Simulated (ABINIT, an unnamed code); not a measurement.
# Quasiparticle gap of CdCl2 (P-4m2) in ABINIT, part 3 of 3

Aim: the G0W0 gap of CdCl2 (P-4m2) on LDA, step by step.

ABINIT 10.8.3; LDA and many-body steps on it, plane waves. Known limits of the many-body steps: not at the basis limit; d shell near the gap, gap tends to lie low; no spin-orbit coupling; coarse k mesh.

So far. Step 3 (Bands along the symmetry lines): The gap is 2.710 eV, as in the run before at this level. Step 4 (Empty states on the mesh, 2×2×2 mesh, 66 bands): On this mesh the gap is 2.710 eV.

### Step 5. Screening, 2×2×2 mesh, 60 bands, screening to 98 eV

The RPA dielectric matrix is built and inverted for each q.

This step: RPA screening on LDA, plane waves, norm-conserving pseudopotentials.

Input file run.abi:

```
acell 3*1.0 Angstrom
rprim 
  4.077075690000 0.000000000000 0.000000000000
  0.000000000000 4.077075690000 0.000000000000
  0.000000000000 0.000000000000 5.346555530000
ntypat 2
znucl 48 17
natom 3
typat 1 2 2
xred 
  0.500000000000 0.500000000000 0.500000000000
  0.000000000000 0.500000000000 0.231148640000
  0.500000000000 0.000000000000 0.768851360000
pp_dirpath "pseudos"
pseudos "Cd.upf, Cl.upf"
ecut 47
ngkpt 2 2 2
nshiftk 1
shiftk 0 0 0
kptopt 1
chksymbreak 0
istwfk *1
occopt 1
irdwfk 1
optdriver 3
nband 60
ecuteps 3.6
inclvkb 2
awtr 1
symchi 1
indata_prefix "in"
outdata_prefix "out"
tmpdata_prefix "tmp"
```

The run is started by

```sh
$ OMP_NUM_THREADS=1 mpirun -n 4 abinit run.abi > log
```

Numbers of over 12 decimals in the logs are rounded to 6 here.

The program printed:

```text
.Version 10.8.3 of ABINIT. v10.8.2 released Aug 2026.

 Symmetries : space group P-4 m 2 (#115); Bravais tP (primitive tetrag.)
[... echo of the input left out ...]
== DATASET  1 ==================================================================
-   mpi_nproc: 4, omp_nthreads: 1 (-1 if OMP is not activated)

--- !DatasetInfo
iteration_state: {dtset: 1, }
dimensions: {natom: 3, nkpt: 6, mband: 60, nsppol: 1, nspinor: 1, nspden: 1, mpw: 9248, }
cutoff_energies: {ecut:  47.0, pawecutdg:  -1.0, }
electrons: {nelect:   3.40000000E+01, charge:   0.00000000E+00, occopt:   1.00000000E+00, tsmear:   1.00000000E-02, }

 SCREENING: Calculation of the susceptibility and dielectric matrices

 Based on a program developped by R.W. Godby, V. Olevano, G. Onida, and L. Reining.
 Incorporated in ABINIT by V. Olevano, G.-M. Rignanese, and M. Torrent.
.Using double precision arithmetic ; gwpc =  8

[... cell and pseudopotentials left out ...]
--------------------------------------------------------------------------------

 ==== K-mesh for the wavefunctions ====
 Number of points in the irreducible wedge :     6
[... list of points left out ...]
 Together with  8 symmetry operations and time-reversal symmetry
 yields     8 points in the full Brillouin Zone.

 ==== Q-mesh for the screening function ====
 Number of points in the irreducible wedge :     6
[... list of points left out ...]
 Together with  8 symmetry operations and time-reversal symmetry
 yields     8 points in the full Brillouin Zone.

 setmesh: FFT mesh size selected  =    32x   32x   40
          total number of points  =        40960

 vcoul_init : cutoff-mode = AUXILIARY_FUNCTION
 q-points for optical limit:   1
     1)      0.000010    0.000020    0.000030

- screening: taking advantage of time-reversal symmetry
- Maximum band index for partially occupied states nbvw = 17
- Remaining bands to be divided among processors   nbcw = 43
- Number of bands treated by each node ~10

 Number of electrons calculated from density =   34.0000; Expected =   34.0000
 average of density, n =  0.056691
 r_s =    1.6149
 omega_plasma =   22.9674 [eV]

 calculating chi0 at frequencies [eV] :
  1    0.000000E+00    0.000000E+00
  2    0.000000E+00    2.296735E+01

--------------------------------------------------------------------------------
  q-point number  1        q = ( 0.000000, 0.000000, 0.000000) [r.l.u.]
--------------------------------------------------------------------------------
[... chi0 elements left out ...]
 For q-point:  0.000010 0.000020 0.000030
  dielectric constant =   3.9650
  dielectric constant without local fields =   4.6334

  Average fulfillment of the sum rule on Im[epsilon] for q-point    1 :     36.34  [%]
[... wings left out ...]
  q-point number  2        q = ( 0.500000, 0.000000, 0.000000) [r.l.u.]
--------------------------------------------------------------------------------
[... chi0 elements left out ...]
  Average fulfillment of the sum rule on Im[epsilon] for q-point    2 :     42.69  [%]

 [... 4 further q-points ...]
```

This step gave:

- ε∞ with local fields, on this mesh, along the program's q direction: 3.965
- the same without local fields: 4.633
- plasma frequency: 22.97 eV
- plane waves in the screening matrix: 213

Local fields lower ε∞ by 14 %. On a Γ-centred mesh this coarse the value itself is usually too large, while a short band sum pulls it down.

### Step 6. Self-energy, 2×2×2 mesh, 60 bands, screening to 98 eV

The self-energy is evaluated for the states that the input lists, and the levels follow from it, in one-shot runs by the linearised quasiparticle equation.

This step: G0W0 on LDA, plane waves, norm-conserving pseudopotentials.

Changes to run.abi since step 5:

```diff
@@ -24,8 +24,15 @@
 irdwfk 1
-optdriver 3
+optdriver 4
 nband 60
+gwcalctyp 0
+ecutsigx 47
+symsigma 1
+nkptgw 1
+kptgw 
+  0.0000000000 0.0000000000 0.0000000000
+bdgw 
+  16 19
 ecuteps 3.6
-inclvkb 2
-awtr 1
-symchi 1
+irdscr 1
+ppmodel 1
 indata_prefix "in"
```

The program printed:

```text
.Version 10.8.3 of ABINIT. v10.8.2 released Aug 2026.

 Symmetries : space group P-4 m 2 (#115); Bravais tP (primitive tetrag.)
[... echo of the input left out ...]
== DATASET  1 ==================================================================
-   mpi_nproc: 4, omp_nthreads: 1 (-1 if OMP is not activated)

--- !DatasetInfo
iteration_state: {dtset: 1, }
dimensions: {natom: 3, nkpt: 6, mband: 60, nsppol: 1, nspinor: 1, nspden: 1, mpw: 9248, }
cutoff_energies: {ecut:  47.0, pawecutdg:  -1.0, }
electrons: {nelect:   3.40000000E+01, charge:   0.00000000E+00, occopt:   1.00000000E+00, tsmear:   1.00000000E-02, }

 SIGMA: Calculation of the GW corrections

 Based on a program developped by R.W. Godby, V. Olevano, G. Onida, and L. Reining.
 Incorporated in ABINIT by V. Olevano, G.-M. Rignanese, and M. Torrent.
.Using double precision arithmetic ; gwpc =  8

[... cell and pseudopotentials left out ...]
--------------------------------------------------------------------------------

 ==== K-mesh for the wavefunctions ====
 Number of points in the irreducible wedge :     6
[... list of points left out ...]
 Together with  8 symmetry operations and time-reversal symmetry
 yields     8 points in the full Brillouin Zone.

 ==== Q-mesh for screening function ====
 Number of points in the irreducible wedge :     6
[... list of points left out ...]
 Together with  8 symmetry operations and time-reversal symmetry
 yields     8 points in the full Brillouin Zone.

 vcoul_init : cutoff-mode = AUXILIARY_FUNCTION
 q-points for optical limit:   1
     1)      0.000010    0.000020    0.000030
 setmesh: FFT mesh size selected  =    48x   48x   64
          total number of points  =       147456

 Number of electrons calculated from density =   34.0000; Expected =   34.0000
 average of density, n =  0.056691
 r_s =    1.6149
 omega_plasma =   22.9674 [eV]

 === KS Band Gaps ===
  >>>> For spin  1
   Minimum direct gap =   2.7104 [eV], located at k-point      :   0.0000  0.0000  0.0000
   Fundamental gap    =   2.7104 [eV], Top of valence bands at :   0.0000  0.0000  0.0000
                                       Bottom of conduction at :   0.0000  0.0000  0.0000
 SIGMA fundamental parameters:
 PLASMON POLE MODEL  1
 number of plane-waves for SigmaX                 9227
 number of plane-waves for SigmaC and W            213
 number of plane-waves for wavefunctions          9227
 number of bands                                    60
 number of independent spin polarizations            1
 number of spinorial components                      1
 number of k-points in IBZ                           6
 number of q-points in IBZ                           6
 number of symmetry operations                       8
 number of k-points in BZ                            8
 number of q-points in BZ                            8
 number of frequencies for dSigma/dE                 9
 frequency step for dSigma/dE [eV]                0.25
 number of omega for Sigma on real axis              0
 max omega for Sigma on real axis  [eV]           0.00
 zcut for avoiding poles [eV]                     0.10

 EPSILON^-1 parameters (SCR file):
 dimension of the eps^-1 matrix on file            213
 dimension of the eps^-1 matrix used               213
 number of plane-waves for wavefunctions          9227
 number of bands                                    60
 number of q-points in IBZ                           6
 number of frequencies                               2
 number of real frequencies                          1
 number of imag frequencies                          1

 matrix elements of self-energy operator (all in [eV])

 Perturbative Calculation

--- !SelfEnergy_ee
iteration_state: {dtset: 1, }
kpoint     : [   0.000,    0.000,    0.000, ]
spin       : 1
KS_gap     :    2.710
QP_gap     :    5.198
Delta_QP_KS:    2.488
data: !SigmaeeData |
     Band     E0 <VxcDFT>   SigX SigC(E0)      Z dSigC/dE  Sig(E)    E-E0       E
       16   0.014 -15.402 -19.711   3.163   0.790  -0.266 -16.307  -0.905  -0.891
       17   0.014 -15.402 -19.711   3.163   0.790  -0.266 -16.307  -0.905  -0.891
       18   2.724 -11.106  -6.430  -2.771   0.831  -0.203  -9.523   1.583   4.307
       19   5.755  -9.237  -4.508  -3.024   0.841  -0.189  -7.803   1.434   7.189

== END DATASET(S) ==============================================================
================================================================================

 -outvars: echo values of variables after computation  --------
           etotal      0.0000000000E+00
            nband          60
             nkpt           6
          spgroup         115
 [... the other variables as echoed above ...]

 Calculation completed.
```

This step gave:

- G0W0 gap on the points computed: 5.198 eV
- starting gap on the mesh: 2.710 eV
- k of the valence top: 0, 0, 0
- k of the conduction bottom: 0, 0, 0
- Z at the valence top: 0.79
- Z at the conduction bottom: 0.831
- least direct G0W0 gap on the computed points: 5.198 eV

The gap on the mesh goes from 2.71 eV to 5.20 eV, a correction of +2.49 eV.

Limits: finite bands, cutoff and mesh; d shell near the gap, gap tends to lie low; no spin-orbit coupling; coarse k mesh. v1 is the top filled band, c1 the lowest empty one. The levels before and after the correction (eV, zero at the valence-band top of each column):

```csv
,conduction bottom,valence top
Kohn-Sham,2.71,0.00
G0W0,5.20,0.00
```

```csv
,level,energy (eV)
Kohn-Sham,Γ v2-v1,0.000
Kohn-Sham,Γ c1,2.710
Kohn-Sham,Γ c2,5.741
G0W0,Γ v2-v1,0.000
G0W0,Γ c1,5.198
G0W0,Γ c2,8.080
```

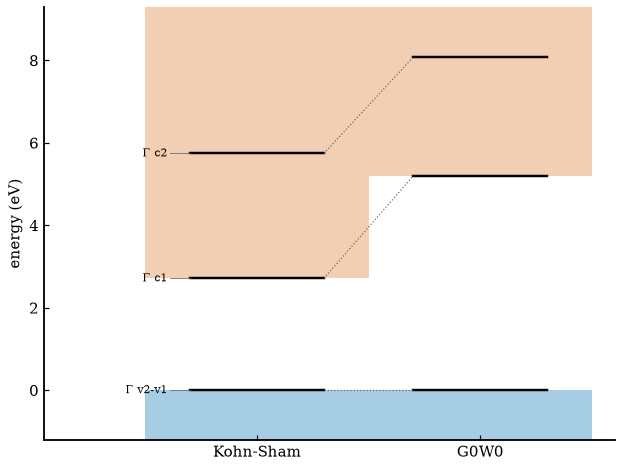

Levels before and after the correction. Shaded: valence and conduction bands.

### Step 8. Results

```
LDA gap              : 2.71 eV, direct
G0W0 gap on the mesh : 5.20 eV
GW settings          : 2×2×2 mesh, 60 bands, screening to 98 eV, Godby-Needs plasmon pole
known limits         : not at the basis limit; d shell near the gap, gap tends to lie low; no spin-orbit coupling; coarse k mesh
```

G0W0 moves the gap on the mesh from 2.71 eV to 5.20 eV (+2.49 eV), with Z of 0.79 and 0.83 at the edges. Local fields lower the RPA ε∞ on this mesh from 4.63 to 3.96; a Γ-centred mesh this coarse tends to raise both, most where the direct gap is narrow, while a short band sum lowers them. Only 1 of the mesh's irreducible points was corrected, so a valley elsewhere could overtake. Bands and cutoff are finite, so the gap is not at the basis limit. The miss can reach some tenths of an eV and take either sign; the mesh is an error of its own. In the G0W0 run levels were corrected at 1 k point alone, so a gap called «on the mesh» is the least over those, and an edge elsewhere would be missed. The 2×2×2 mesh is coarse for this cell, which bears on the long-range parts of exchange and screening. A d shell, filled or nearly so, lies near the gap. One-shot GW converges very slowly in bands there, not always from below, and on a semilocal start the gap tends to come out low; starts rich in exact exchange can overshoot instead. The many-body steps are scalar-relativistic: spin-orbit coupling is not in them.

[Paths, hosts, dates, memory and timing lines, banners, echoed tables and standing remarks are left out of the program output.]

[Logs are printed without paths, hosts, clocks, repeated set-up lines and the standing remarks that a program may print on its own settings, such as how far it seeks lower states.]

[Runs of the session that timed out or met a known fault of the program may be left out.]

[Hosts, paths, dates, database ids (printed as entryN), source tags and the programs' standing remarks are cut or masked in the printed files.]

[G0W0 gaps are taken among the corrected bands and points alone; a level outside them can change the order at an edge.]

[Where the unnamed code stands beside ABINIT at settings called matched, ABINIT's density can come from a denser mesh and the files from another edition; pairs whose starting gaps differed by over 0.03 eV were left out, so agreement reads better than it is.]
